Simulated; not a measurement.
**ScIrSi$_{3}$: single-point calculation**

ScIrSi$_{3}$ (I4mm, 5 atoms in the cell), computed with DFT, PBE, plane waves, PAW, no spin polarisation (unnamed code).

The structure derives from a Materials Project entry.

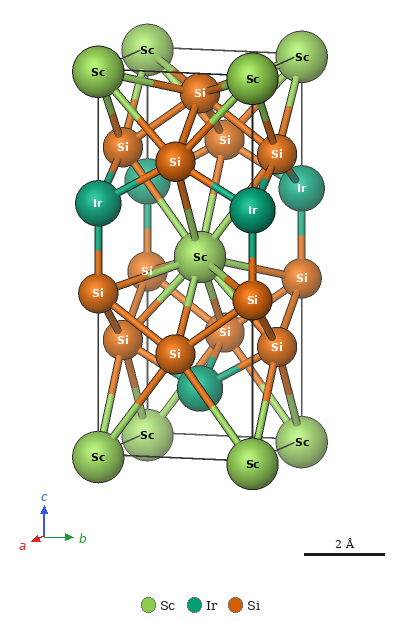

Figure 1. The input geometry (ball-and-stick view of the cell 2 times as large as that of the calculation, set on its symmetry axes, seen slightly off an axis). An atom can appear more than once, as a periodic image.

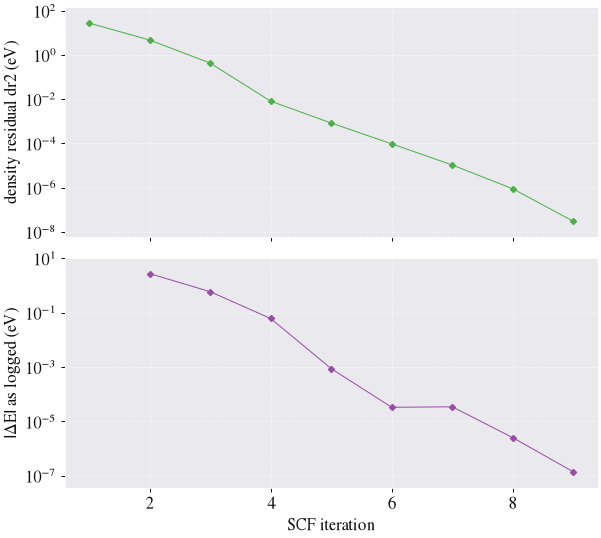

Figure 2. Convergence of the self-consistent field: density residual dr2 and size of the energy change against the SCF iteration. The residual falls at every step.

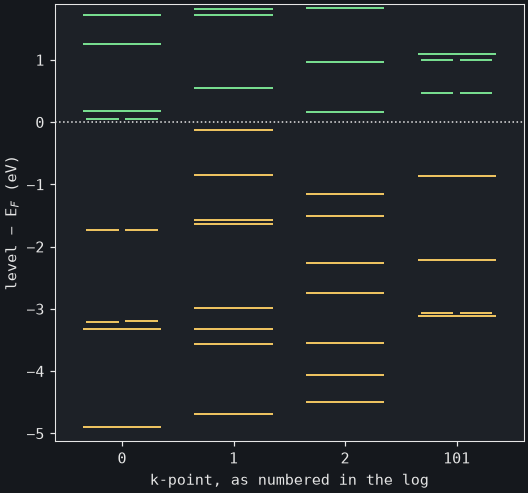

Figure 3. Kohn–Sham levels near the Fermi level (dotted) at the few k-points that the log prints; levels within 0.02 eV of each other stand side by side. The system is metallic on the full mesh.

The input and output of the run follow.

Input file:
```yaml
crystal:
  lattice:
    - [-2.0458588753, 2.0458588753, 4.9192795881]
    - [2.0458588753, -2.0458588753, 4.9192795881]
    - [2.0458588753, 2.0458588753, -4.9192795881]
  atoms:
    - { symbol: Sc, position: [-0.0073475742, -0.0073475742, 0.0] }
    - { symbol: Ir, position: [0.6512468726, 0.6512468726, 0.0] }
    - { symbol: Si, position: [0.4176798634, 0.4176798634, 0.0] }
    - { symbol: Si, position: [0.2682104191, 0.7682104191, 0.5] }
    - { symbol: Si, position: [0.7682104191, 0.2682104191, 0.5] }
kpoints:
  mp_grid: { grid: [10, 10, 10] }
hamiltonian:
  xc: pbe
  pseudopotentials: { kind: paw, source: jth }
scf:
  occupations: { method: gaussian, width: 0.05 }
output:
  forces: true
  eigenvalues: true
  stress: true
```

Launched with:
```bash
dft run input.yaml --threads 8 --pin off --max-ram 14336MiB --backend cpu --events-out ev --progress --plain --runs-dir out
```

Output:
```
Warning: [file] the checks of this Sc dataset prove no rule for summing its radial tables, as where they were carried onto another mesh than they were made on, and Gregory's rule is taken, under which a leading mesh point left out moves its sums only by what lay on the interval it spanned. That does not make them correct, and they differ from Quantum ESPRESSO's on this file; a re-export a fraction of a mesh step off can move them. hamiltonian.pseudopotentials.radial_quadrature: simpson_from_first_knot sums it by `pw.x`'s rule; on a PAW file no value gives `pw.x`'s numbers. What more to know: hamiltonian.pseudopotentials.radial_quadrature, in the input reference
Warning: [file] the checks of this Ir dataset prove no rule for summing its radial tables, as where they were carried onto another mesh than they were made on, and Gregory's rule is taken, under which a leading mesh point left out moves its sums only by what lay on the interval it spanned. That does not make them correct, and they differ from Quantum ESPRESSO's on this file; a re-export a fraction of a mesh step off can move them. hamiltonian.pseudopotentials.radial_quadrature: simpson_from_first_knot sums it by `pw.x`'s rule; on a PAW file no value gives `pw.x`'s numbers. What more to know: hamiltonian.pseudopotentials.radial_quadrature, in the input reference
Warning: [file] the checks of this Si dataset prove no rule for summing its radial tables, as where they were carried onto another mesh than they were made on, and Gregory's rule is taken, under which a leading mesh point left out moves its sums only by what lay on the interval it spanned. That does not make them correct, and they differ from Quantum ESPRESSO's on this file; a re-export a fraction of a mesh step off can move them. hamiltonian.pseudopotentials.radial_quadrature: simpson_from_first_knot sums it by `pw.x`'s rule; on a PAW file no value gives `pw.x`'s numbers. What more to know: hamiltonian.pseudopotentials.radial_quadrature, in the input reference
Engine: dft, aarch64-unknown-linux-gnu
Pseudopotentials: kind: paw
Pseudopotential: Sc, paw, valence charge 11, recommended cutoff 1350 eV (normal), Sc.paw
Pseudopotential: Ir, paw, valence charge 15, recommended cutoff 720 eV (normal), Ir.paw
Pseudopotential: Si, paw, valence charge 4, recommended cutoff 390 eV (normal), Si.paw
Functional definition: PBE
  parameter kappa = 0.804
  parameter beta = 0.06672455060314922
  exchange = pbe_x(kappa = kappa, mu = beta*pi^2/3)
  correlation = pbe_c(beta = beta)
Crystal: 5 atoms, lattice volume = 82.359 Å³
Basis set: ecut = 1350 eV, 9269 PW (Γ), exchange–correlation on 180×180×180 points (8 copies of the dense FFT grid, shifted against one another)
Bands: 24, of which v1, the nominal top of the filled ones, is band 19 counted from 1 (18 counted from 0)
Symmetry: 8 space group operations
Space group: I4mm (ITA 107), of the structure as read, at distance tolerance 4.4e-5 Å
k-points: 102 of 1000 (time reversal used)
Non-local potential: Sc, projectors of the file, l = 0: 2, l = 1: 2, l = 2: 2
Non-local potential: Ir, projectors of the file, l = 0: 2, l = 1: 2, l = 2: 2
Non-local potential: Si, projectors of the file, l = 0: 2, l = 1: 2
PAW form: soft (Blöchl's): semilocal exchange-correlation on the pseudo side does not see the compensation charge
PAW one-centre angular grid: Sc, 590 points (default); XC on 64 Gauss nodes
PAW one-centre angular grid: Ir, 590 points (default); XC on 64 Gauss nodes
PAW one-centre angular grid: Si, 110 points (default); XC on 97 of its mesh's 825 points in the sphere
Initial density: superposition of atomic densities (chi_scale 0.1, normalization cell, long waves kept (reshape's long-wave potential 0.00 eV rms))
Initial wavefunctions: pseudopotential atomic-orbital guess
Functional: x = pbe(κ = 0.804, μ = 0.2195149727645171), c = pbe(β = 0.06672455060314922)
SCF iter   1: F=—  HF=-15208.566536 eV  |F-HF|=—  |Δ(HF+E_count)|=         —  Δρ=1.30e-1  dr2=2.79e1  ethr=3.10e-3  ⟨swp⟩=7.7  Hψ=15865  notcnv=0
preconditioner: auto → Kerker (q_TF=auto, 2.398 Å⁻¹)  [metal: Δε(μ)=0.009 eV  Ē_g=5.631 eV  σ=0.050 eV  W_gap=0.11  n_scr=14 (ndim 8)  ℏωp=20.0 eV  f_vac=0.003  D(μ)=4.05/eV (n_scr^D=32)]
SCF iter   2: F=—  HF=-15205.804541 eV  |F-HF|=—  |Δ(HF+E_count)|=    2.76e0  Δρ=5.40e-2  dr2=4.79e0  ethr=3.10e-3  ⟨swp⟩=3.1  Hψ=5991  notcnv=0  defer=52
SCF iter   3: F=—  HF=-15205.209983 eV  |F-HF|=—  |Δ(HF+E_count)|=   5.95e-1  Δρ=1.52e-2  dr2=4.32e-1  ethr=3.10e-3  ⟨swp⟩=3.5  Hψ=4067  notcnv=0  defer=61
SCF iter   4: F=—  HF=-15205.148497 eV  |F-HF|=—  |Δ(HF+E_count)|=   6.15e-2  Δρ=2.47e-3  dr2=8.18e-3  ethr=1.14e-3  ⟨swp⟩=2.7  Hψ=3754  notcnv=0  defer=66
SCF iter   5: F=—  HF=-15205.149371 eV  |F-HF|=—  |Δ(HF+E_count)|=   8.74e-4  Δρ=7.54e-4  dr2=8.37e-4  ethr=2.15e-5  ⟨swp⟩=3.2  Hψ=5616  notcnv=0  defer=69
SCF iter   6: F=—  HF=-15205.149338 eV  |F-HF|=—  |Δ(HF+E_count)|=   3.31e-5  Δρ=2.71e-4  dr2=9.56e-5  ethr=2.20e-6  ⟨swp⟩=2.5  Hψ=4164  notcnv=0  defer=69
SCF iter   7: F=—  HF=-15205.149373 eV  |F-HF|=—  |Δ(HF+E_count)|=   3.45e-5  Δρ=9.14e-5  dr2=1.06e-5  ethr=2.52e-7  ⟨swp⟩=4.1  Hψ=6545  notcnv=0  defer=69
SCF iter   8: F=—  HF=-15205.149375 eV  |F-HF|=—  |Δ(HF+E_count)|=   2.51e-6  Δρ=2.53e-5  dr2=8.82e-7  ethr=2.78e-8  ⟨swp⟩=3.8  Hψ=5981  notcnv=0  defer=69
SCF iter   9: F=-15205.149375 eV  HF=-15205.149375 eV  |F-HF|=1.53e-8  |Δ(HF+E_count)|=   1.39e-7  Δρ=4.44e-6  dr2=2.99e-8  ethr=2.63e-10  ⟨swp⟩=26.4  Hψ=25830  notcnv=0
SCF 1 converged in 9 iterations: F = -15205.149375 eV  dr2 = 2.99e-8
  greatest PAW one-centre occupation: 0.998 electrons in one spin orbital (limit 2), on the Ir atom at site 1 (counted from 0), in its partial waves of l = 1
SCF converged after 9 iterations
Free energy (F): -15205.149375 eV
Harris-Foulkes:  -15205.149375 eV  (|F-HF|=1.53e-8)
Internal energy: -15205.146803 eV  (E = F + TS)
E sigma→0 (E₀):  -15205.148089 eV
Entropy (-TS):   -0.002572 eV (-0.514 meV/atom)
Fermi energy:    12.756831 eV
--- Per-component energies (eV) ---
  E_band       = -204.563301
  E_kinetic    = 566.654705
  E_local      = -2559.133779  (includes V_loc(G=0)·N_el)
  E_nonlocal   = 868.593295
  E_hartree    = 852.932246
  E_xc         = -384.192887
  E_vxc        = -372.513521  (∫ρ·V_xc dr)
  E_paw        = -11795.605938  (= ΣΔE_a)
  E_vpaw       = -414.032421  (= ΣTr[D̂ρ^β])
  E_aug_tail   = 0.000025  (compensation charges beyond the density's cutoff)
  E_ewald      = -2754.394470
  E_smearing   = -0.002572  (= −TS)
  E_closure    = 0.000000  (closes the sum)
  Σ components = -15205.149375   (vs F -15205.149375, Δ=0.00e0)
--- Forces (eV/Å), atoms counted from 1 ---
  atom   1  Sc     0.00000000    -0.00000000    -0.00551346
  atom   2  Ir     0.00000000     0.00000000     0.00388599
  atom   3  Si     0.00000000    -0.00000000    -0.00118855
  atom   4  Si    -0.00000000     0.00000000     0.00140178
  atom   5  Si     0.00000000     0.00000000     0.00140178
  max |Σ_I F_I| component: 1.25e-5 eV/Å
--- Stress (GPa, compression-positive) ---
        0.029365       0.000000       0.000000
        0.000000       0.029365      -0.000000
        0.000000       0.000000      -0.086957
  P = ⅓ Tr σ = -0.0094 GPa (-0.094 kbar)
--- Band table (eV; the first three rows and the last of 102) ---
  k-point 0: bands = ["-37.6254", "-36.7558", "-36.6601", "-36.6601", "-16.2749", "-16.2091", "-16.2091", "-0.0541", "5.4444", "6.0575", "7.0106", "7.0106", "7.8511", "9.4256", "9.5457", "9.5644", "11.0174", "11.0174", "12.8131", "12.8131", "12.9405", "14.0178", "14.4764", "14.8801"]
  k-point 1: bands = ["-37.6252", "-36.7557", "-36.6604", "-36.6603", "-16.2745", "-16.2113", "-16.2110", "0.1169", "5.5192", "5.6113", "6.7539", "7.2263", "8.0680", "9.1887", "9.4389", "9.7773", "11.1196", "11.1895", "11.9054", "12.6324", "13.3105", "14.4743", "14.5775", "14.7073"]
  k-point 2: bands = ["-37.6248", "-36.7555", "-36.6613", "-36.6611", "-16.2733", "-16.2168", "-16.2160", "0.6173", "4.8899", "5.6108", "6.4216", "7.5340", "8.2529", "8.6992", "9.2147", "10.0092", "10.4883", "11.2506", "11.5980", "12.9230", "13.7213", "14.5836", "14.7235", "14.8777"]
  k-point 101: bands = ["-37.6257", "-36.7554", "-36.6601", "-36.6601", "-16.2771", "-16.2091", "-16.2091", "0.5175", "3.6514", "5.8066", "7.4104", "7.4104", "7.4143", "9.6468", "9.6975", "9.6975", "10.5408", "11.8894", "13.2308", "13.2308", "13.7513", "13.7606", "13.8528", "15.8122"]
```

Summary:

```tsv
quantity	value
outcome	converged
space group (tolerance 0.01 Å)	I4mm (107)
electrons treated	38
free energy	−15205.1494 eV
Fermi energy	12.757 eV
gap on the k-point mesh	none (metallic)
pressure	−0.01 GPa
largest force (length of the vector)	0.006 eV/Å
hardware	8 threads of Arm Neoverse V2, 24 GiB of memory available, shared host
wall time	16 s (CPU time 2.1 min)
peak memory	1.8 GiB
```

Notes:

Settings chosen away from the usual ones: hamiltonian.pseudopotentials set to {"kind": "paw", "source": "jth"}; basis.ecutwfc removed. Spin–orbit coupling is left out, which matters for Ir.
